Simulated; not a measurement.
# H8N2Si2Sn: a spread of methods and bases

Aim: run H8N2Si2Sn under a spread of inputs, and see what each costs and gives.

Method: the settings change from run to run; program: unnamed code, Gaussian basis.

## (1) The molecule

The geometry comes from an earlier relaxation with PBE0-D4 in a triple-zeta def2 set; it is a stationary point, not always the lowest conformer. Sn takes a core potential in def2 sets; no spin-orbit term is included.

SMILES `[NH2][Sn][N]([SiH3])[SiH3]`, 13 atoms, charge 0, spin multiplicity 1.

Atoms are counted from 1 here; the program's logs count them from 0.

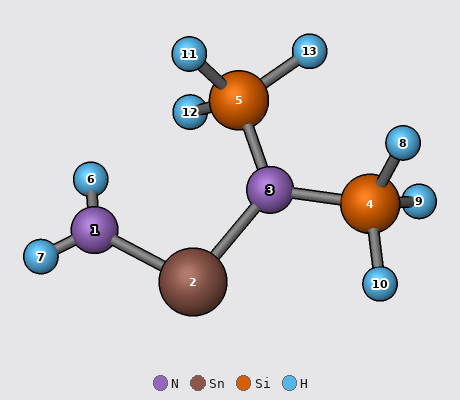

The structure; nitrogen purple, tin brown, silicon orange, hydrogen blue; atoms are numbered from 1 in the order of the file.

As a file:

```
atom     x (Å)     y (Å)     z (Å)
  N1  -1.02229   1.88957  -1.61615
 Sn2   0.33215   2.07138  -0.13541
  N3   0.33849   0.05469   0.38134
 Si4   1.28929  -0.41301   1.74385
 Si5  -0.50736  -1.16141  -0.50393
  H6  -1.55777   1.07351  -1.87245
  H7  -1.30008   2.68702  -2.16736
  H8   2.34379  -1.40374   1.38828
  H9   0.46671  -1.01009   2.83275
 H10   1.95534   0.81030   2.27840
 H11   0.03254  -1.33146  -1.88153
 H12  -1.95637  -0.83625  -0.64140
 H13  -0.39394  -2.46540   0.20832
```

## (2) BHLYP/def2-TZVPD

Options: D3(BJ) dispersion.

The input, in.yaml:

```yaml
crystal:
  periodic: [false, false, false]
  atoms:
    - {symbol: N, position_ang: [-1.022285, 1.889567, -1.616153]}
    - {symbol: Sn, position_ang: [0.332152, 2.071376, -0.135408]}
    - {symbol: N, position_ang: [0.338490, 0.054693, 0.381344]}
    - {symbol: Si, position_ang: [1.289285, -0.413011, 1.743854]}
    - {symbol: Si, position_ang: [-0.507359, -1.161413, -0.503933]}
    - {symbol: H, position_ang: [-1.557768, 1.073513, -1.872454]}
    - {symbol: H, position_ang: [-1.300082, 2.687015, -2.167361]}
    - {symbol: H, position_ang: [2.343787, -1.403737, 1.388279]}
    - {symbol: H, position_ang: [0.466713, -1.010090, 2.832750]}
    - {symbol: H, position_ang: [1.955336, 0.810296, 2.278403]}
    - {symbol: H, position_ang: [0.032540, -1.331456, -1.881534]}
    - {symbol: H, position_ang: [-1.956367, -0.836252, -0.641402]}
    - {symbol: H, position_ang: [-0.393943, -2.465401, 0.208316]}
basis:
  gaussian: {orbitals: def2-TZVPD}
hamiltonian: {xc: {name: BHLYP}, dispersion: d3bj}
output: {forces: true}
```

On the command line:

```bash
> dft run in.yaml --threads 4 --pin off --events-out ev --progress --plain --max-ram 11315MiB
```

Log, cut to the lines that bear on the results:

```text
Functional definition: BHLYP
  name "BHLYP"
  cite "Becke, J. Chem. Phys. 98, 1372 (1993) doi:10.1063/1.464304"
  cite "Becke, Phys. Rev. A 38, 3098 (1988) doi:10.1103/PhysRevA.38.3098"
  cite "Lee, Yang & Parr, Phys. Rev. B 37, 785 (1988) doi:10.1103/PhysRevB.37.785"
[...]
1962 factors; their error is unknown
[...]
mean field -24697.25389767 eV, -907.6073403394 hartree, gradient 4.5e-5 eV, S^2 0.000000; 0 other end points of the search recorded, 0 dependent functions left out
[...]
reference -24697.25412107 eV, -907.6073485493 hartree; 36, 36 occupied and 252, 252 virtual orbitals, 1962 factors
Total energy: -24697.88817644 eV, -907.6306496541 hartree
Atom 0 at    -1.022285     1.889567    -1.616153 Å, force    -0.210631    -0.020532    -0.196409 eV/Å
Atom 1 at     0.332152     2.071376    -0.135408 Å, force    -0.079204    -0.066488    -0.075078 eV/Å
Atom 2 at     0.338490     0.054693     0.381344 Å, force     0.038829    -0.197394     0.079318 eV/Å
Atom 3 at     1.289285    -0.413011     1.743854 Å, force     0.016211     0.000996     0.026291 eV/Å
Atom 4 at    -0.507359    -1.161413    -0.503933 Å, force    -0.036000    -0.024633    -0.014300 eV/Å
Atom 5 at    -1.557768     1.073513    -1.872454 Å, force     0.184672     0.336957     0.072298 eV/Å
Atom 6 at    -1.300082     2.687015    -2.167361 Å, force     0.081081    -0.298358     0.182369 eV/Å
Atom 7 at     2.343787    -1.403737     1.388279 Å, force    -0.192391     0.175071     0.058097 eV/Å
Atom 8 at     0.466713    -1.010090     2.832750 Å, force     0.143681     0.105486    -0.199442 eV/Å
Atom 9 at     1.955336     0.810296     2.278403 Å, force    -0.117733    -0.226968    -0.091889 eV/Å
Atom 10 at     0.032540    -1.331456    -1.881534 Å, force    -0.092664     0.036639     0.251676 eV/Å
Atom 11 at    -1.956367    -0.836252    -0.641402 Å, force     0.275258    -0.055169     0.028384 eV/Å
Atom 12 at    -0.393943    -2.465401     0.208316 Å, force    -0.011109     0.234393    -0.121314 eV/Å
Dipole moment:    -0.074477     0.355779    -0.148267 e Å
```

Wall time 5 s (4 threads of Intel Xeon 6975P-C, shared host); peak memory 1.2 GiB.

Largest force 0.391 eV/Å, dipole 1.89 D.

## (3) rPW86-PBE/def2-SVP

This run has charge +1, multiplicity 2, coordinates scaled by 1.05, high accuracy.

The input, in.yaml:

```yaml
crystal:
  periodic: [false, false, false]
  atoms:
    - {symbol: N, position_ang: [-1.073399, 1.984045, -1.696961]}
    - {symbol: Sn, position_ang: [0.348760, 2.174945, -0.142179]}
    - {symbol: N, position_ang: [0.355414, 0.057427, 0.400411]}
    - {symbol: Si, position_ang: [1.353750, -0.433661, 1.831047]}
    - {symbol: Si, position_ang: [-0.532727, -1.219484, -0.529129]}
    - {symbol: H, position_ang: [-1.635657, 1.127188, -1.966076]}
    - {symbol: H, position_ang: [-1.365086, 2.821366, -2.275729]}
    - {symbol: H, position_ang: [2.460977, -1.473924, 1.457692]}
    - {symbol: H, position_ang: [0.490049, -1.060595, 2.974388]}
    - {symbol: H, position_ang: [2.053103, 0.850810, 2.392323]}
    - {symbol: H, position_ang: [0.034167, -1.398029, -1.975611]}
    - {symbol: H, position_ang: [-2.054185, -0.878065, -0.673473]}
    - {symbol: H, position_ang: [-0.413640, -2.588671, 0.218732]}
basis:
  gaussian: {orbitals: def2-SVP}
total_charge: 1
magnetization: {spin_polarized: true, initial_magnetization: 1}
hamiltonian: {xc: {name: rPW86-PBE}}
accuracy: high
```

The command is unchanged.

Log:

```text
Functional definition: rPW86-PBE
  name "rPW86-PBE"
  cite "Murray, Lee & Langreth, J. Chem. Theory Comput. 5, 2754 (2009) doi:10.1021/ct900365q"
  cite "Perdew, Burke & Ernzerhof, Phys. Rev. Lett. 77, 3865 (1996) doi:10.1103/PhysRevLett.77.3865"
  parent pbe
  exchange = rpw86_x
  correlation = pbe_c
3130 factors; integrals over basis functions are off by at most 8.9e-9 eV
mean field evaluation 1: about -24675.4192 eV, gradient 8.5e1 eV
mean field evaluation 2: about -24459.4549 eV, gradient 1.6e2 eV
mean field evaluation 4: about -24701.6448 eV, gradient 3.8e1 eV
mean field evaluation 8: about -24710.8523 eV, gradient 8.5e0 eV
mean field evaluation 16: about -24711.3544 eV, gradient 2.8e-3 eV
mean field evaluation 32: about -24709.5327 eV, gradient 1.0e1 eV
mean field -24711.35440412 eV, -908.1255243937 hartree, gradient 9.9e-8 eV, S^2 0.766856; 4 other end points of the search recorded, 0 dependent functions left out
reference -24711.35442007 eV, -908.1255249800 hartree; 36, 35 occupied and 94, 95 virtual orbitals, 3130 factors
Total energy: -24711.35442007 eV, -908.1255249800 hartree
```

Wall time 21 s (4 threads of Intel Xeon 6975P-C, shared host); peak memory 1.1 GiB.

⟨S²⟩ 0.767.

## (4) PBEsol/def2-mTZVPP

This run has charge +1, multiplicity 2, D3(BJ) dispersion.

The input, in.yaml:

```yaml
crystal:
  periodic: [false, false, false]
  atoms:
    - {symbol: N, position_ang: [-1.022285, 1.889567, -1.616153]}
    - {symbol: Sn, position_ang: [0.332152, 2.071376, -0.135408]}
    - {symbol: N, position_ang: [0.338490, 0.054693, 0.381344]}
    - {symbol: Si, position_ang: [1.289285, -0.413011, 1.743854]}
    - {symbol: Si, position_ang: [-0.507359, -1.161413, -0.503933]}
    - {symbol: H, position_ang: [-1.557768, 1.073513, -1.872454]}
    - {symbol: H, position_ang: [-1.300082, 2.687015, -2.167361]}
    - {symbol: H, position_ang: [2.343787, -1.403737, 1.388279]}
    - {symbol: H, position_ang: [0.466713, -1.010090, 2.832750]}
    - {symbol: H, position_ang: [1.955336, 0.810296, 2.278403]}
    - {symbol: H, position_ang: [0.032540, -1.331456, -1.881534]}
    - {symbol: H, position_ang: [-1.956367, -0.836252, -0.641402]}
    - {symbol: H, position_ang: [-0.393943, -2.465401, 0.208316]}
basis:
  gaussian: {orbitals: def2-mTZVPP}
total_charge: 1
magnetization: {spin_polarized: true, initial_magnetization: 1}
hamiltonian: {xc: {name: PBEsol}, dispersion: d3bj}
output: {forces: true}
```

Launched as before.

Log, cut to the lines that bear on the results:

```text
Functional definition: PBEsol
  name "PBEsol"
  cite "Perdew et al., Phys. Rev. Lett. 100, 136406 (2008) doi:10.1103/PhysRevLett.100.136406"
  cite "Perdew, Burke & Ernzerhof, Phys. Rev. Lett. 77, 3865 (1996) doi:10.1103/PhysRevLett.77.3865"
  parent pbesol
[...]
1637 factors; their error is unknown
[...]
mean field -24632.02700214 eV, -905.2102961412 hartree, gradient 2.5e-5 eV, S^2 0.757139; 6 other end points of the search recorded, 0 dependent functions left out
[...]
reference -24632.02705423 eV, -905.2102980555 hartree; 36, 35 occupied and 142, 143 virtual orbitals, 1637 factors
Total energy: -24632.20921100 eV, -905.2169921932 hartree
Atom 0 at    -1.022285     1.889567    -1.616153 Å, force     0.212693    -0.227019    -0.219215 eV/Å
Atom 1 at     0.332152     2.071376    -0.135408 Å, force     0.763267     1.252017     0.559171 eV/Å
[...]
Atom 3 at     1.289285    -0.413011     1.743854 Å, force     1.036762     0.135439     1.064864 eV/Å
Atom 4 at    -0.507359    -1.161413    -0.503933 Å, force    -0.602378    -1.395796    -0.554863 eV/Å
Atom 5 at    -1.557768     1.073513    -1.872454 Å, force    -0.624606    -0.557083    -0.037830 eV/Å
Atom 6 at    -1.300082     2.687015    -2.167361 Å, force    -0.242938     0.625696    -0.403643 eV/Å
Atom 7 at     2.343787    -1.403737     1.388279 Å, force     0.038706    -0.221488    -0.231623 eV/Å
Atom 8 at     0.466713    -1.010090     2.832750 Å, force    -0.377901    -0.170099    -0.021263 eV/Å
Atom 9 at     1.955336     0.810296     2.278403 Å, force    -0.030339     0.148920    -0.066854 eV/Å
Atom 10 at     0.032540    -1.331456    -1.881534 Å, force     0.208477     0.123721    -0.148900 eV/Å
Atom 11 at    -1.956367    -0.836252    -0.641402 Å, force    -0.115978     0.290677     0.020160 eV/Å
Atom 12 at    -0.393943    -2.465401     0.208316 Å, force     0.121927    -0.027306     0.135698 eV/Å
Dipole moment:    -0.235803    -0.118539    -0.220153 e Å
```

Wall time 4.2 s (4 threads of Intel Xeon 6975P-C, shared host).

Largest force 1.618 eV/Å, ⟨S²⟩ 0.757.

## (5) RPBE/def2-SVP

This run has unrestricted orbitals, atoms shaken by 0.03 Å, a point charge of 1.00 e beside it.

The input, in.yaml:

```yaml
crystal:
  periodic: [false, false, false]
  atoms:
    - {symbol: N, position_ang: [-0.999488, 1.874927, -1.584432]}
    - {symbol: Sn, position_ang: [0.397489, 2.096049, -0.143822]}
    - {symbol: N, position_ang: [0.325276, -0.009847, 0.393027]}
    - {symbol: Si, position_ang: [1.304837, -0.385529, 1.758876]}
    - {symbol: Si, position_ang: [-0.485280, -1.149356, -0.510682]}
    - {symbol: H, position_ang: [-1.540773, 1.072974, -1.866455]}
    - {symbol: H, position_ang: [-1.349429, 2.686331, -2.193886]}
    - {symbol: H, position_ang: [2.304197, -1.401701, 1.383527]}
    - {symbol: H, position_ang: [0.490352, -1.006139, 2.885403]}
    - {symbol: H, position_ang: [1.916475, 0.764237, 2.301758]}
    - {symbol: H, position_ang: [0.049063, -1.360877, -1.849304]}
    - {symbol: H, position_ang: [-2.012142, -0.851075, -0.608435]}
    - {symbol: H, position_ang: [-0.381676, -2.437236, 0.183072]}
basis:
  gaussian: {orbitals: def2-SVP, point_charges: [{charge: 1.00, position_ang: [5.162, -0.644, -0.603]}]}
magnetization: {spin_polarized: true, initial_magnetization: 0}
hamiltonian: {xc: {name: RPBE}}
```

The command is unchanged.

Log:

```text
Functional definition: RPBE
  name "RPBE"
  cite "Hammer, Hansen & Nørskov, Phys. Rev. B 59, 7413 (1999) doi:10.1103/PhysRevB.59.7413"
  cite "Perdew, Burke & Ernzerhof, Phys. Rev. Lett. 77, 3865 (1996) doi:10.1103/PhysRevLett.77.3865"
  parameter kappa = 0.804
  parameter beta = 0.06672455060314922
  exchange = rpbe_x(kappa = kappa, mu = beta*pi^2/3)
  correlation = pbe_c(beta = beta)
1491 factors; their error is unknown
mean field evaluation 1: about -24672.8338 eV, gradient 6.4e1 eV
mean field evaluation 2: about -24545.1632 eV, gradient 1.4e2 eV
mean field evaluation 4: about -24689.4401 eV, gradient 1.7e1 eV
mean field evaluation 8: about -24691.1147 eV, gradient 1.2e-1 eV
mean field evaluation 16: about -24691.0281 eV, gradient 1.0e-3 eV
mean field -24691.02811365 eV, -907.3785469966 hartree, gradient 5.0e-5 eV, S^2 0.000000; 0 other end points of the search recorded, 0 dependent functions left out
reference -24691.02815877 eV, -907.3785486549 hartree; 36, 36 occupied and 94, 94 virtual orbitals, 1491 factors
Total energy: -24691.02815877 eV, -907.3785486549 hartree
```

It took 1.3 s on 4 threads of Intel Xeon 6975P-C, shared host.

⟨S²⟩ 0.000.

[end of part 1 of 2]
